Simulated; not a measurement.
## V_O-V_In (+1) in a 80-atom cell of In2O3 (R-3c)

One charge state (+1) of a complex in In2O3 (R-3c), run in a cell of 80 host atoms with 1 O and 1 In taken out.

Calculated with an electronic-structure code; plane-wave PAW DFT, r2SCAN; relaxation and single points of a defect supercell at fixed charge in a uniform background.

## 1. Set-up

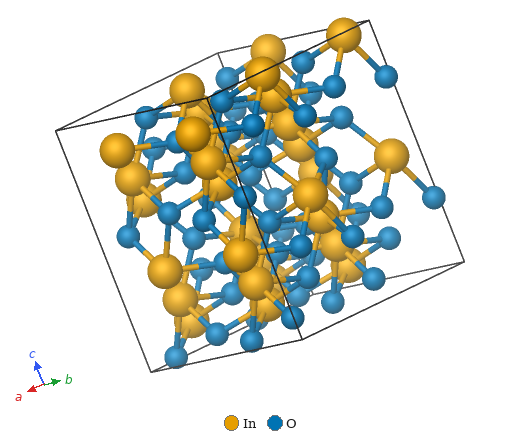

Start, viewed slightly off an axis; indium orange, oxygen blue. Some periodic images of atoms are drawn too.

The cell holds 78 atoms: 31 In and 47 O. Its edges and angles: a = 11.607 Å, b = 11.607 Å, c = 11.607 Å, α = 56.7°, β = 56.7°, γ = 56.7°. It derives from In2O3 (space group R-3c). Nearest the centre at fractional (0.601, 0.277, 0.703): O18 at 2.40 Å, O50 at 2.50 Å, In11 at 2.59 Å, O54 at 2.61 Å, O55 at 2.61 Å, In72 at 2.77 Å, In12 at 3.07 Å, O6 at 3.10 Å. The cell carries charge +1.

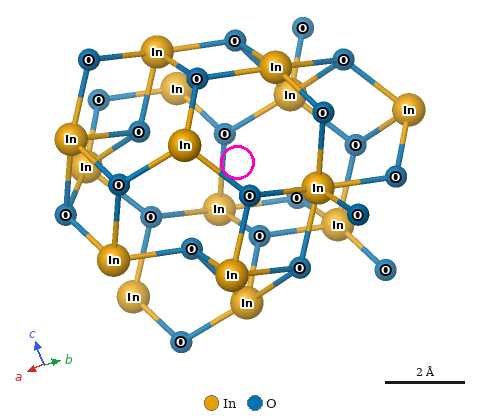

The atoms within 5 Å of the centre. A ring marks the centre wherever it is empty.

Coordinates:

```xyz
78
Lattice="5.5087 3.1804 9.7090 -5.5087 3.1804 9.7090 0.0000 -6.3609 9.7090" Properties=species:S:1:pos:R:3 pbc="T T T"
In    0.0000    0.0000    9.3634
In    0.0000    0.0000   12.4819
In    0.0000    0.0000    5.2001
In    0.0000    0.0000    2.0816
O    -1.9374   -0.1753    6.0681
O     0.8169    1.7655    6.0681
O     1.1205   -1.5902    6.0681
O     1.9374    0.1753    8.4954
O    -1.1205    1.5902    8.4954
O    -0.8169   -1.7655    8.4954
In    0.0000   -3.1804   14.2179
In    0.0000   -3.1804   17.3364
In    0.0000   -3.1804   10.0546
In    0.0000   -3.1804    6.9361
O    -1.9374   -3.3557   10.9226
O     0.8169   -1.4149   10.9226
O     1.1205   -4.7707   10.9226
O     1.9374   -3.0052   13.3499
O    -1.1205   -1.5902   13.3499
O    -0.8169   -4.9460   13.3499
In   -2.7543    1.5902   14.2179
In   -2.7543    1.5902   17.3364
In   -2.7543    1.5902   10.0546
In   -2.7543    1.5902    6.9361
O    -4.6918    1.4149   10.9226
O    -1.9374    3.3557   10.9226
O    -1.6338    0.0000   10.9226
O    -0.8169    1.7655   13.3499
O    -3.8749    3.1804   13.3499
O    -3.5713   -0.1753   13.3499
In   -2.7543   -1.5902   19.0724
In   -2.7543   -1.5902   22.1909
In   -2.7543   -1.5902   14.9091
In   -2.7543   -1.5902   11.7906
O    -4.6918   -1.7655   15.7771
O    -1.9374    0.1753   15.7771
O    -1.6338   -3.1804   15.7771
O    -0.8169   -1.4149   18.2044
O    -3.8749    0.0000   18.2044
O    -3.5713   -3.3557   18.2044
In    2.7543    1.5902   14.2179
In    2.7543    1.5902   17.3364
In    2.7543    1.5902   10.0546
In    2.7543    1.5902    6.9361
O     0.8169    1.4149   10.9226
O     3.5713    3.3557   10.9226
O     3.8749    0.0000   10.9226
O     4.6918    1.7655   13.3499
O     1.6338    3.1804   13.3499
O     1.9374   -0.1753   13.3499
In    2.7543   -1.5902   19.0724
In    2.7543   -1.5902   22.1909
In    2.7543   -1.5902   11.7906
O     3.5713    0.1753   15.7771
O     3.8749   -3.1804   15.7771
O     4.6918   -1.4149   18.2044
O     1.6338    0.0000   18.2044
O     1.9374   -3.3557   18.2044
In    0.0000    3.1804   19.0724
In    0.0000    3.1804   22.1909
In    0.0000    3.1804   14.9091
In    0.0000    3.1804   11.7906
O    -1.9374    3.0052   15.7771
O     0.8169    4.9460   15.7771
O     1.1205    1.5902   15.7771
O     1.9374    3.3557   18.2044
O    -1.1205    4.7707   18.2044
O    -0.8169    1.4149   18.2044
In    0.0000    0.0000   23.9269
In    0.0000    0.0000   27.0454
In    0.0000    0.0000   19.7636
In    0.0000    0.0000   16.6451
O    -1.9374   -0.1753   20.6316
O     0.8169    1.7655   20.6316
O     1.1205   -1.5902   20.6316
O     1.9374    0.1753   23.0589
O    -1.1205    1.5902   23.0589
O    -0.8169   -1.7655   23.0589
```

Known beforehand: the electronic dielectric constant, (5.22, 5.22, 4.98), and the static one, (12.14, 12.14, 15.15), computed on the host (DFPT, PBEsol, on the r2SCAN cell), and a cell off the functional's own equilibrium shifts the ionic part.

The cell's shortest repeat is 11.0 Å.

Spin is on, and the cell's moment is fixed at 2 μB.

## 2. Relaxing the atoms, r2SCAN

Each atom starts 0.05 Å or so off its site in a random direction. Forces are taken at one point at (¼, ¼, ¼). The cell holds 1 electron fewer than the neutral one, with a uniform background that keeps it neutral on the whole. The moment is locked at 2 μB to get this spin state; other moments, where tried, are runs of their own.

qp1_M2.relax/input.yaml reads:

```yaml
crystal:
  lattice:
    - [2.75434774, 1.59022343, 4.85449674]
    - [-2.75434774, 1.59022343, 4.85449674]
    - [0.0, -3.1804468, 4.85449676]
  atoms:
    - { symbol: In, position: [0.64293421, 0.64293421, 0.64293421] }
    - { symbol: In, position: [0.85706579, 0.85706579, 0.85706579] }
    - { symbol: In, position: [0.35706579, 0.35706579, 0.35706579] }
    - { symbol: In, position: [0.14293421, 0.14293421, 0.14293421] }
    - { symbol: O, position: [0.04658888, 0.75, 0.45341112] }
    - { symbol: O, position: [0.75, 0.45341112, 0.04658888] }
    - { symbol: O, position: [0.45341112, 0.04658888, 0.75] }
    - { symbol: O, position: [0.95341112, 0.25, 0.54658888] }
    - { symbol: O, position: [0.54658888, 0.95341112, 0.25] }
    - { symbol: O, position: [0.25, 0.54658888, 0.95341112] }
  supercell: [2, 2, 2]
  defects: [{ vacancy: 54 }, { vacancy: 52 }]
total_charge: 1
basis:
  ecutwfc: 500
  xc_grid: 2
hamiltonian:
  xc: r2scan
  pseudopotentials: { kind: paw, paw: { folder: soft_1 } }
kpoints:
  mp_grid: { grid: [1, 1, 1], shift: [0.25, 0.25, 0.25] }
magnetization:
  spin_polarized: true
  initial_magnetization: 2
  spin_locking: { lock_magnetization: hard }
scf:
  occupations: { method: fixed }
  max_iter: 100
output:
  forces: true
  charged_corrections:
    epsilon: [5.22, 5.22, 4.98]
    static_epsilon: [12.14, 12.14, 15.15]
    defect_position: [0.600914, 0.276766, 0.702619]
relax:
  f_tol: 0.02
  max_steps: 80
  random_displacement: { amplitude: 0.05, seed: 1984 }
checkpoint:
  write: "../qp1_M2.relax.run"
  compress: false
  write_wavefunctions: true
  write_every: 100000
```

Command:

```console
$ dft run input.yaml --threads 9 --pin off --max-ram 37683MiB --backend cuda --events-out ev --progress --plain --runs-dir out
```

Numbers of over 12 decimals in the logs are rounded to 6 here.

What it wrote:

```text
[... repeated set-up lines and file paths are left out, and long positions are rounded to six places ...]
Warning: This run holds its total moment fixed (magnetization.spin_locking.lock_magnetization: hard) and mixes its density by anderson or broyden (scf.mixing.algorithm, typed or taken by auto). [...]
Engine: dft, x86_64-unknown-linux-gnu
Pseudopotentials: kind: paw
Pseudopotential: In, paw, valence charge 13, recommended cutoff 500 eV (meta_gga), soft_1/In.paw
Pseudopotential: O, paw, valence charge 6, recommended cutoff 500 eV (meta_gga), soft_1/O.paw
Functional definition: r2SCAN
  parameter k0 = 0.174
  parameter k1 = 0.065
  parameter a1 = 4.9479
  exchange = r2scan_x(k0 = k0, k1 = k1, a1 = a1)
  correlation = r2scan_c
device memory: the entry about to start is reckoned to put 8.7 GiB on a device that reports 48.1 GiB free
GPU FFT provider: cuFFT
GPU libraries: cuBLAS 13.8.2, cuFFT 12.4.0, cuSOLVER 12.3.4
Crystal: 78 atoms, lattice volume = 1020.616 Å³
Basis set: ecut = 500 eV, 25859 PW (Γ), exchange–correlation on 180×180×180 points (8 copies of the dense FFT grid, shifted against one another)
Bands: 421, of which v1, the nominal top of the filled ones, is band 342 counted from 1 (341 counted from 0)
Symmetry: 1 space group operations
k-points: 1
Non-local potential: In, projectors of the file, l = 0: 2, l = 1: 2, l = 2: 2, l = 3: 1
Non-local potential: O, projectors of the file, l = 0: 2, l = 1: 2, l = 2: 1
PAW form: soft (Blöchl's): semilocal exchange-correlation on the pseudo side does not see the compensation charge
PAW frozen core: In, regenerated for the run's functional (the file was generated under x = pbe(κ = 0.804, μ = 0.219515), c = pbe(β = 0.066725))
PAW frozen core: O, regenerated for the run's functional (the file was generated under x = pbe(κ = 0.804, μ = 0.219515), c = pbe(β = 0.066725))
PAW one-centre angular grid: In, 590 points (default); XC on 160 Gauss nodes
PAW one-centre angular grid: O, 302 points (default); XC on 160 Gauss nodes
Initial density: superposition of atomic densities (chi_scale 0.1, normalization cell, long waves kept (reshape's long-wave potential 0.32 eV rms))
Starting moments: Σ|m| = 2 μB on 78 of 78 sites
Initial wavefunctions: pseudopotential atomic-orbital guess
GPU buffer pool allocated for 729000 grid points (all kernels)
GPU transforms: local potential and band sums: pruned to the plane-wave sphere, on 90×90×90
Functional: x = r2scan, c = r2scan; τ floored in thin density (d = 2e-4 eV/Å³)
SCF iter   1: F=—  HF=-200719.604830 eV  |F-HF|=—  |Δ(HF+E_count)|=         —  Δρ=4.31e-2 (↑3.69e-2 ↓4.31e-2)  dr2=4.96e1  dr2_τ=9.80e-1  dr2_m=1.08e0  M=2.000 μB ∫|m|=2.166 μB  β_m=1.20  ethr=3.10e-3  ⟨swp⟩=5.0  Hψ=2432  notcnv=0  defer=152
preconditioner: auto → Resta (q_TF=auto, 2.552 Å⁻¹)  ε∞=4.0  [insulator: Δε(μ)=0.259 eV  Ē_g=17.585 eV  n_scr=294 (ndim 8)  ℏωp=30.4 eV  f_vac=0.011  ε∞_Penn≈4.0]
spin=Collinear: Resta preconditioning applied to the charge; magnetization (m = ρ↑ − ρ↓) channel mixes plain (no charge-response kernel on spin).
SCF iter   2: F=—  HF=-200714.666135 eV  |F-HF|=—  |Δ(HF+E_count)|=    4.94e0  Δρ=2.67e-2 (↑2.66e-2 ↓2.67e-2)  dr2=2.19e1  dr2_τ=1.37e-1  dr2_m=5.02e-2  M=2.000 μB ∫|m|=2.358 μB  β_m=1.20  ethr=3.10e-3  ⟨swp⟩=2.0  Hψ=1552  notcnv=0  defer=153  κ⁻¹=1.0e0(r=1)
SCF iter   3: F=—  HF=-200712.319511 eV  |F-HF|=—  |Δ(HF+E_count)|=    2.35e0  Δρ=2.23e-2 (↑1.25e-2 ↓2.23e-2)  dr2=8.80e0  dr2_τ=1.51e-1  dr2_m=8.45e-1  M=2.000 μB ∫|m|=2.487 μB  β_m=1.20  ethr=3.10e-3  ⟨swp⟩=2.5  Hψ=1447  notcnv=0  defer=154  κ⁻¹=1.8e-1(r=2)
SCF iter   4: F=—  HF=-200712.270935 eV  |F-HF|=—  |Δ(HF+E_count)|=   4.86e-2  Δρ=1.65e-2 (↑1.01e-2 ↓1.65e-2)  dr2=6.03e0  dr2_τ=6.70e-2  dr2_m=3.12e-1  M=2.000 μB ∫|m|=2.479 μB  β_m=1.20  ethr=1.29e-3  ⟨swp⟩=2.0  Hψ=1449  notcnv=0  defer=154  κ⁻¹=7.0e-2(r=3)
SCF iter   5: F=—  HF=-200711.975470 eV  |F-HF|=—  |Δ(HF+E_count)|=   2.95e-1  Δρ=1.21e-2 (↑6.79e-3 ↓1.21e-2)  dr2=2.50e0  dr2_τ=5.52e-2  dr2_m=3.01e-1  M=2.000 μB ∫|m|=2.438 μB  β_m=1.20  ethr=8.82e-4  ⟨swp⟩=2.0  Hψ=1432  notcnv=0  defer=154  κ⁻¹=2.9e-2(r=4)
SCF iter   6: F=—  HF=-200711.931489 eV  |F-HF|=—  |Δ(HF+E_count)|=   4.40e-2  Δρ=6.31e-3 (↑3.46e-3 ↓6.31e-3)  dr2=7.53e-1  dr2_τ=1.19e-2  dr2_m=6.70e-2  M=2.000 μB ∫|m|=2.395 μB  β_m=1.20  ethr=3.66e-4  ⟨swp⟩=2.0  Hψ=1321  notcnv=0  defer=154  κ⁻¹=6.9e-3(r=5)
SCF iter   7: F=—  HF=-200711.943459 eV  |F-HF|=—  |Δ(HF+E_count)|=   1.20e-2  Δρ=4.22e-3 (↑2.32e-3 ↓4.22e-3)  dr2=2.98e-1  dr2_τ=6.56e-3  dr2_m=3.53e-2  M=2.000 μB ∫|m|=2.389 μB  β_m=1.20  ethr=1.10e-4  ⟨swp⟩=2.0  Hψ=1414  notcnv=0  defer=154  κ⁻¹=6.8e-3(r=6)
SCF iter   8: F=—  HF=-200711.991900 eV  |F-HF|=—  |Δ(HF+E_count)|=   4.84e-2  Δρ=6.63e-3 (↑1.62e-3 ↓6.63e-3)  dr2=7.24e-1  dr2_τ=1.11e-2  dr2_m=9.24e-2  M=2.000 μB ∫|m|=2.408 μB  β_m=1.20  ethr=4.36e-5  ⟨swp⟩=2.0  Hψ=1330  notcnv=0  defer=154  κ⁻¹=7.0e-4(r=7)
SCF iter   9: F=—  HF=-200711.981897 eV  |F-HF|=—  |Δ(HF+E_count)|=   1.00e-2  Δρ=5.15e-3 (↑1.60e-3 ↓5.15e-3)  dr2=4.61e-1  dr2_τ=6.62e-3  dr2_m=5.16e-2  M=2.000 μB ∫|m|=2.401 μB  β_m=1.20  ethr=4.36e-5  ⟨swp⟩=1.5  Hψ=806  notcnv=0  defer=151  κ⁻¹=6.3e-5(r=8)
SCF iter  10: F=—  HF=-200711.990075 eV  |F-HF|=—  |Δ(HF+E_count)|=   8.18e-3  Δρ=2.95e-3 (↑1.17e-3 ↓2.95e-3)  dr2=1.47e-1  dr2_τ=2.99e-3  dr2_m=1.95e-2  M=2.000 μB ∫|m|=2.398 μB  β_m=1.20  ethr=4.36e-5  ⟨swp⟩=2.0  Hψ=1303  notcnv=0  defer=154  κ⁻¹=7.2e-5(r=8)
SCF iter  11: F=—  HF=-200711.998560 eV  |F-HF|=—  |Δ(HF+E_count)|=   8.48e-3  Δρ=3.47e-3 (↑8.30e-4 ↓3.47e-3)  dr2=1.89e-1  dr2_τ=3.25e-3  dr2_m=2.62e-2  M=2.000 μB ∫|m|=2.393 μB  β_m=1.20  ethr=2.15e-5  ⟨swp⟩=2.0  Hψ=1445  notcnv=0  defer=154  κ⁻¹=1.5e-4(r=8)
SCF iter  12: F=—  HF=-200712.001330 eV  |F-HF|=—  |Δ(HF+E_count)|=   2.77e-3  Δρ=2.42e-3 (↑6.71e-4 ↓2.42e-3)  dr2=8.48e-2  dr2_τ=1.54e-3  dr2_m=1.28e-2  M=2.000 μB ∫|m|=2.397 μB  β_m=1.20  ethr=2.15e-5  ⟨swp⟩=2.0  Hψ=1318  notcnv=0  defer=154  κ⁻¹=1.2e-4(r=8)
SCF iter  13: F=—  HF=-200712.004110 eV  |F-HF|=—  |Δ(HF+E_count)|=   2.78e-3  Δρ=1.00e-3 (↑4.31e-4 ↓1.00e-3)  dr2=1.66e-2  dr2_τ=2.74e-4  dr2_m=1.94e-3  M=2.000 μB ∫|m|=2.396 μB  β_m=1.20  ethr=1.24e-5  ⟨swp⟩=2.0  Hψ=1334  notcnv=0  defer=154  κ⁻¹=5.8e-4(r=8)
SCF iter  14: F=—  HF=-200712.007492 eV  |F-HF|=—  |Δ(HF+E_count)|=   3.38e-3  Δρ=8.51e-4 (↑2.32e-4 ↓8.51e-4)  dr2=1.21e-2  dr2_τ=1.75e-4  dr2_m=1.54e-3  M=2.000 μB ∫|m|=2.395 μB  β_m=1.20  ethr=2.42e-6  ⟨swp⟩=2.0  Hψ=1308  notcnv=0  defer=154  κ⁻¹=6.1e-4(r=8)
[...]
SCF iter   5: F=—  HF=-200714.614856 eV  |F-HF|=—  |Δ(HF+E_count)|=   3.07e-3  Δρ=2.99e-5 (↑2.80e-5 ↓2.99e-5)  dr2=2.34e-5  dr2_τ=4.08e-7  dr2_m=4.56e-7  M=2.000 μB ∫|m|=2.308 μB  β_m=1.20  ethr=8.92e-9  ⟨swp⟩=2.0  Hψ=1334  notcnv=0  defer=150  κ⁻¹=2.0e-3(r=4)
SCF iter   6: F=—  HF=-200714.614866 eV  |F-HF|=—  |Δ(HF+E_count)|=   1.00e-5  Δρ=1.90e-5 (↑1.51e-5 ↓1.90e-5)  dr2=1.20e-5  dr2_τ=1.08e-7  dr2_m=2.22e-7  M=2.000 μB ∫|m|=2.308 μB  β_m=1.20  ethr=3.41e-9  ⟨swp⟩=2.0  Hψ=1333  notcnv=0  defer=150  κ⁻¹=3.5e-4(r=5)
SCF iter   7: F=—  HF=-200714.614868 eV  |F-HF|=—  |Δ(HF+E_count)|=   1.73e-6  Δρ=9.15e-6 (↑8.38e-6 ↓9.15e-6)  dr2=3.28e-6  dr2_τ=2.60e-8  dr2_m=5.15e-8  M=2.000 μB ∫|m|=2.308 μB  β_m=1.20  ethr=1.75e-9  ⟨swp⟩=2.0  Hψ=1334  notcnv=0  defer=150  κ⁻¹=1.8e-4(r=6)
SCF iter   8: F=—  HF=-200714.614868 eV  |F-HF|=—  |Δ(HF+E_count)|=   1.16e-7  Δρ=4.71e-6 (↑3.75e-6 ↓4.71e-6)  dr2=3.78e-7  dr2_τ=6.39e-9  dr2_m=1.13e-8  M=2.000 μB ∫|m|=2.308 μB  β_m=1.20  ethr=4.79e-10  ⟨swp⟩=2.0  Hψ=1336  notcnv=0  defer=150  κ⁻¹=3.6e-5(r=7)
SCF iter   9: F=—  HF=-200714.614868 eV  |F-HF|=—  |Δ(HF+E_count)|=   2.84e-7  Δρ=3.17e-6 (↑2.78e-6 ↓3.17e-6)  dr2=1.70e-7  dr2_τ=2.50e-9  dr2_m=1.73e-9  M=2.000 μB ∫|m|=2.308 μB  β_m=1.20  ethr=5.53e-11  ⟨swp⟩=2.0  Hψ=1333  notcnv=0  defer=150  κ⁻¹=8.1e-6(r=8)
SCF iter  10: F=-200714.614869 eV  HF=-200714.614869 eV  |F-HF|=6.44e-8  |Δ(HF+E_count)|=   2.01e-7  Δρ=2.01e-6 (↑1.72e-6 ↓2.01e-6)  dr2=7.69e-8  dr2_τ=8.67e-10  dr2_m=8.37e-10  M=2.000 μB ∫|m|=2.308 μB  ethr=1.46e-11  ⟨swp⟩=3.0  Hψ=2176  notcnv=0
SCF 9 converged in 10 iterations: F = -200714.614869 eV  dr2 = 7.69e-8
relax step   9: F+E_penalty+E_count = -200714.61486868 eV  Δ(F+E_penalty+E_count) = -7.652e-4 eV  max|allowed force component| = 6.394e-3 eV/Å  Δτ_max = 0.0108 Å  (10 SCF iters, accepted)
NSCF: frozen V_eff on 1 k-points
the band table was solved once a step of the walk had ended and its energy, with any forces and stress, was formed, with the checks that follow a solve (4195 applications of the Hamiltonian). They found nothing against the state; [...]
iter 1 solved again at ethr=1.13e-11 eV; its pass at ethr=3.10e-3 eV (dr2=7.71e-8 eV) is discarded
SCF iter   1: F=—  HF=-200714.614869 eV  |F-HF|=—  |Δ(HF+E_count)|=         —  Δρ=2.01e-6 (↑1.72e-6 ↓2.01e-6)  dr2=7.69e-8  dr2_τ=8.66e-10  dr2_m=8.40e-10  M=2.000 μB ∫|m|=2.308 μB  β_m=1.20  ethr=1.13e-11  ⟨swp⟩=2.0  Hψ=3026  notcnv=0
SCF iter   2: F=-200714.614869 eV  HF=-200714.614869 eV  |F-HF|=3.86e-8  |Δ(HF+E_count)|=   3.29e-8  Δρ=1.59e-6 (↑1.34e-6 ↓1.59e-6)  dr2=5.21e-8  dr2_τ=4.01e-10  dr2_m=3.33e-10  M=2.000 μB ∫|m|=2.308 μB  ethr=1.12e-11  ⟨swp⟩=2.0  Hψ=1534  notcnv=0
SCF 10 converged in 2 iterations: F = -200714.614869 eV  dr2 = 5.21e-8
NSCF: frozen V_eff on 1 k-points
the band table was solved once a step of the walk had ended and its energy, with any forces and stress, was formed, with the checks that follow a solve (3122 applications of the Hamiltonian). They found nothing against the state; [...]
SCF converged after 2 iterations
Stability not checked: this state was not tested for a lower state beside it, because the mixer in use, unlike msr1, does not test its closes by its own steps (another_mixer; see scf.mixing.algorithm and scf.lower_state_search)
Magnetization: 2.0000 μB (343.0000 up, 341.0000 down)
Absolute magnetization: 2.3139 μB (∫|ρ↑−ρ↓|, with the PAW one-centre terms)
Spin contamination: 0.0145 ħ² per cell (⟨S²⟩ above its minimum at these occupations)
Per-site moments (μB) at R_I (Å): [(0.000279534, 0.875079), (0.000127134, 0.845748), (-0.000204563, 0.877372), [... 75 left out ...]
Free energy (F): -200714.614869 eV
Harris-Foulkes:  -200714.614869 eV  (|F-HF|=3.86e-8)
Internal energy: -200714.614869 eV  (E = F + TS)
E sigma→0 (E₀):  -200714.614869 eV
Fermi energy:    8.310468 (↑ 8.244674, ↓ 8.310468) eV
--- Per-component energies (eV) ---
  E_band       = -517.361685
  E_kinetic    = 14793.603505
  E_local      = -46967.365083  (includes V_loc(G=0)·N_el)
  E_nonlocal   = 12677.788902
  E_hartree    = 18677.450335
  E_xc         = -7347.704151
  E_vxc        = -7633.974671  (∫ρ·V_xc dr)
  E_paw        = -139208.859490  (= ΣΔE_a)
  E_vpaw       = -11235.506029  (= ΣTr[D̂ρ^β])
  E_aug_tail   = 0.009042  (compensation charges beyond the density's cutoff)
  E_vtau       = 493.185396  (kinetic-family band-sum trace: ∫τ·v_τ [+ j·A + Jᵃ·Aᵃ] dr)
  E_ewald      = -53367.968733
  E_core_change = 28.430804  (= ΣΔE_core)
  E_smearing   = -0.000000  (= −TS)
  E_closure    = -0.000000  (closes the sum)
  E_deformation_potential = 17.177666  (in the stress; not in F)
  Σ components = -200714.614869   (vs F -200714.614869, Δ=0.00e0)
--- Forces (eV/Å), atoms counted from 1 ---
  atom   1  In     0.00256039     0.00082551     0.00220072
  atom   2  In    -0.00046019     0.00295584    -0.00099193
  [... 3 atoms left out ...]
  atom   6  O     -0.00230281     0.00126161    -0.00012020
  [... 4 atoms left out ...]
  atom  11  In     0.00084329     0.00240062    -0.00047672
  atom  12  In    -0.00076010    -0.00515962    -0.00068404
  [... 5 atoms left out ...]
  atom  18  O      0.00231022    -0.00272439     0.00227718
  [... 31 atoms left out ...]
  atom  50  O      0.00000552    -0.00170037     0.00097425
  [... 3 atoms left out ...]
  atom  54  O     -0.00290420     0.00258007     0.00149041
  atom  55  O     -0.00047060    -0.00125476     0.00165085
  [... 1 atom left out ...]
  atom  57  O     -0.00201083    -0.00314884     0.00031581
  [... 14 atoms left out ...]
  atom  72  In     0.00341058     0.00235289    -0.00154006
  [... 4 atoms left out ...]
  atom  77  O      0.00018648    -0.00085874    -0.00288992
  [... 1 atom left out ...]
  max |Σ_I F_I| component: 8.52e-4 eV/Å
--- Charged-cell corrections in eV (Makov–Payne, q = +1.000 e, ε = [12.140, 12.140, 15.150]) ---
  F (periodic)     = -200714.614869  (uncorrected; the corrections below are reported, never added to it)
  E_corr1          = +0.158000  (monopole, q²α_M/2ε̄L, of the cell on which ε is isotropic)
  F Makov-Payne    = -200714.456869  (F + E_corr1; no measured alignment; for a localised charge, not one spread in a band: unchecked)
  no potential alignment in this run, which stands beside a crystal: run the host's input off dft write-host-input, and read the two finished runs by dft place-levels (neither reads a slab, a wire or a sheet, whose cell leaves a vacuum)
--- Band table (eV) ---
  k-point 0 ↑: bands = ["-10.9705", "-10.9271", "-10.3905", "-10.1921", [... 413 left out ...] "19.1612", "19.2590", "19.2969", "19.4680"]
  k-point 0 ↓: bands = ["-10.4331", "-10.1835", "-10.1537", "-10.0710", [... 413 left out ...] "19.1968", "19.2747", "19.3139", "19.4802"]
--- Relaxed structure (9 steps of the walk, 8 accepted, 0 SCFs on fresh bases) ---
  F+E_penalty+E_count = -200714.61486868 eV   max|allowed force component| = 6.394e-3 eV/Å
  atoms:
    - { symbol: In, position: [0.320066, 0.319957, 0.328938] }
    - { symbol: In, position: [0.426570, 0.431899, 0.426221] }
    [... 3 atoms left out ...]
    - { symbol: O, position: [0.376160, 0.231693, 0.016425] }
    [... 4 atoms left out ...]
    - { symbol: In, position: [0.314180, 0.310660, 0.827331] }
    - { symbol: In, position: [0.420096, 0.431853, 0.945082] }
    [... 5 atoms left out ...]
    - { symbol: O, position: [0.464104, 0.122192, 0.783049] }
    [... 31 atoms left out ...]
    - { symbol: O, position: [0.617474, 0.283882, 0.469434] }
    [... 3 atoms left out ...]
    - { symbol: O, position: [0.895661, 0.228217, 0.501526] }
    - { symbol: O, position: [0.730674, 0.000876, 0.894216] }
    [... 1 atom left out ...]
    - { symbol: O, position: [0.769436, 0.475167, 0.623958] }
    [... 14 atoms left out ...]
    - { symbol: In, position: [0.578689, 0.589164, 0.558017] }
    [... 4 atoms left out ...]
    - { symbol: O, position: [0.781175, 0.964660, 0.620715] }
    [... 1 atom left out ...]
```

It took 32 s on 1 × NVIDIA H100 80GB HBM3 with 9 threads of AMD EPYC 7R13 (Zen 3), shared host; peak memory 2.9 GiB; 60 s of CPU time.

(Continued in part 2 of 2.)

[Logs are printed without paths, hosts, clocks, repeated set-up lines and the standing remarks that a program may print on its own settings, such as how far it seeks lower states.]

[Hosts, paths, dates, database ids (printed as entryN), source tags and the programs' standing remarks are cut or masked in the printed files.]

[A defect's name tells the site on which it was built; relaxed atoms can leave that site.]

[For some hosts the program warned that the k-mesh of the response run may be too coarse for force constants and the static dielectric constant; such warnings are not shown here.]
